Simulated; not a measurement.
In doubt: masses and optical values from hybrid runs of this build are listed as unsure (in some of the runs), which bears on the screening that GW takes from such a start.

System: CaZrS3 (Pnma).

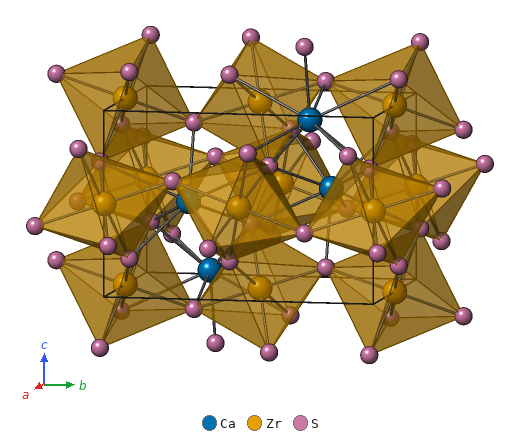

The structure (calcium blue, zirconium orange, sulfur pink). Some periodic images of atoms are drawn too.

Symmetry: Pnma, No. 62, orthorhombic system. Conventional cell: a = 7.082 Å, b = 9.662 Å, c = 6.588 Å, α = 90.00°, β = 90.00°, γ = 90.00°. Nearest to Ca lie 8 S at 2.83 to 3.42 Å. Nearest to Zr lie 6 S at 2.56 to 2.58 Å. S has 2 Zr at 2.56 to 2.58 Å and 3 Ca at 2.87 to 3.42 Å nearest. Nearest to S lie 2 Zr at 2.56 Å and 2 Ca at 2.83 to 2.84 Å. Farther neighbours and most contacts between anions are not listed.

```
Ca Zr S
1.0
     7.08233    0.00000    0.00000
     0.00000    9.66205    0.00000
     0.00000    0.00000    6.58770
Ca Zr S
4 4 12
Cartesian
  0.6571 2.4155 0.2199
  2.8841 7.2465 3.5138
  4.1983 2.4155 3.0739
  6.4252 7.2465 6.3678
  0.0000 0.0000 3.2938
  3.5412 0.0000 0.0000
  3.5412 4.8310 0.0000
  0.0000 4.8310 3.2938
  1.3497 5.4505 5.3796
  2.1915 4.2116 2.0858
  4.8908 9.0426 4.5019
  5.7327 0.6194 1.2081
  5.7327 4.2116 1.2081
  4.8908 5.4505 4.5019
  2.1915 0.6194 2.0858
  1.3497 9.0426 5.3796
  6.8381 2.4155 4.1201
  3.7855 7.2465 0.8262
  3.2969 2.4155 5.7615
  0.2443 7.2465 2.4676
```

The cell and positions are those that the Materials Project relaxed with its own functionals (PBE, PBE+U or r2SCAN), kept fixed. PAW set soft_2, made with PBE.

Gaps computed with an electronic-structure code without a self-energy: HSE06 2.02 eV and PBE0 2.69 eV.

Question: What gap should G0W0 on HSE06 give (2×2×2 mesh, 406 empty bands, screening to 54 eV, default PAW files)?

About 2.27 eV: on its mesh the run moves the gap from 2.02 eV by +0.26 eV. Among the scalar-relativistic levels given, HSE06 is nearest (−0.25 eV). Bands and cutoff are finite, so the gap is not at the basis limit. The miss can reach some tenths of an eV and take either sign; the mesh is an error of its own. The 2×2×2 mesh is coarse for this cell (its supercell is 13 Å along the shortest edge). The RPA ε∞ on it, from the HSE06 start, is 6.91, 7.05 and 7.89; such meshes misread the long-range screening, most where the gap is narrow. The many-body steps are scalar-relativistic: spin-orbit coupling is not in them.

Wall times of the underlying runs (CaZrS3, 20 atoms, k-mesh 2×2×2, cutoff 420 eV), all on 1 × NVIDIA GB200 (shared by up to 2 runs) with 24 threads of Arm Neoverse V2, shared host:

| run | level | empty bands | screening cutoff | frequencies | wall time |
| --- | --- | --- | --- | --- | --- |
| SCF and bands | HSE06 | – | – | – | 11 s |
| G0W0 | HSE06 | 406 | 54 eV | contour deformation | 32 s |
| SCF and bands | PBE0 | – | – | – | 11 s |

[Paths, hosts, dates, memory and timing lines, banners, echoed tables and standing remarks are left out of the program output.]

[Logs are printed without paths, hosts, clocks, repeated set-up lines and the standing remarks that a program may print on its own settings, such as how far it seeks lower states.]

[Runs of the session that timed out or met a known fault of the program may be left out.]

[Cells called generated may have been cut or substituted from an entry of the Crystallography Open Database or the Materials Project.]

[Hosts, paths, dates, database ids (printed as entryN), source tags and the programs' standing remarks are cut or masked in the printed files.]
